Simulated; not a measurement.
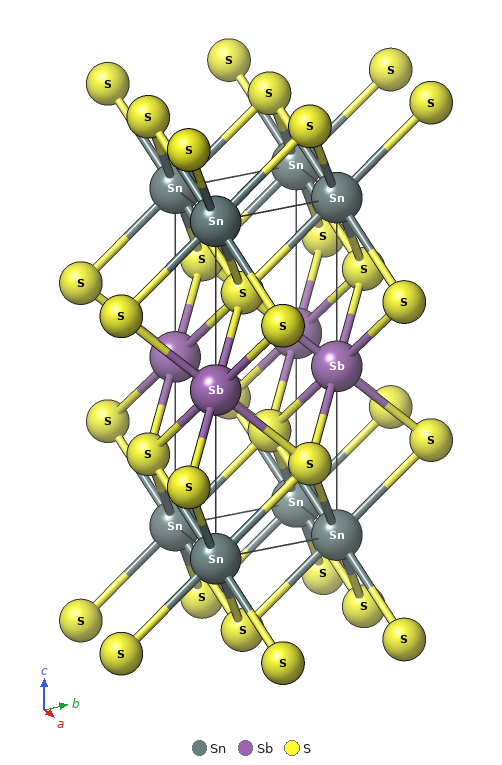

A ball-and-stick rendering, viewed slightly off an axis. The conventional unit cell is drawn as a box. Bonded atoms from the next cells complete the picture. Cell: a = 3.80 Å, b = 3.80 Å, c = 7.77 Å, α = 90.00°, β = 90.00°, γ = 120.00°.

The structure comes from a structure type filled with these elements by a generator (whether the compound takes this form wasn't checked). Earlier steps of the study, as a rule a relaxation of our own, may have changed the cell and positions, so they can lie some per cent off the listed ones. A calculation with the program used it as input.

Q: Caption:

A: The material is SnSbS2. It belongs to space group P-3m1 (No. 164) and has a primitive hexagonal lattice. It has 4 atoms to the cell (1 Sn, 1 Sb, 2 S). Sn is coordinated by six S in a distorted octahedral arrangement at about 3.0 Å. About every Sb there are six S in a distorted octahedral arrangement at about 2.8 Å. Around each S lie three Sn and three Sb in a distorted trigonal prismatic arrangement (about 3.0 Å to Sn, 2.8 Å to Sb). The bonds build a three-dimensional framework.

Electronic-structure method: DFT PBE, scalar-relativistic, plane waves, PAW. Parameters: a cutoff energy of 420 eV, a 12×12×6 mesh of k-points, Gaussian smearing of 0.1 eV, no spin polarisation.

Q: Is it conducting or gapped at this level?

A: A metal: bands cross the Fermi level.

Q: What are the atomic charges by Bader's partition?

A: Sn +0.76 e; Sb +0.98 e; S -0.87 e.

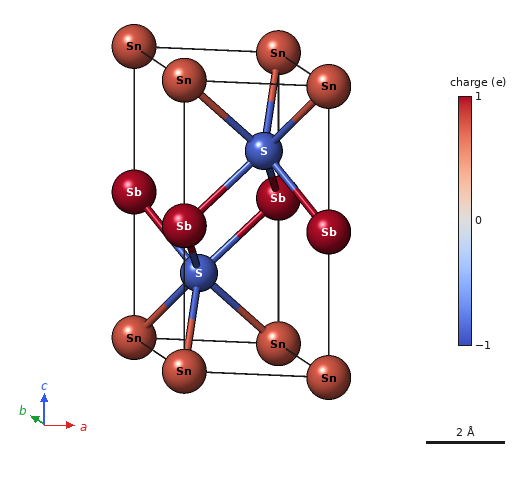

The atoms coloured by those charges. The run's cell of 4 atoms is drawn.

Q: Does this geometry sit at a stationary point of the energy?

A: Yes. The largest force is 0.01 eV/Å. The pressure is 0.0 GPa, close to zero.
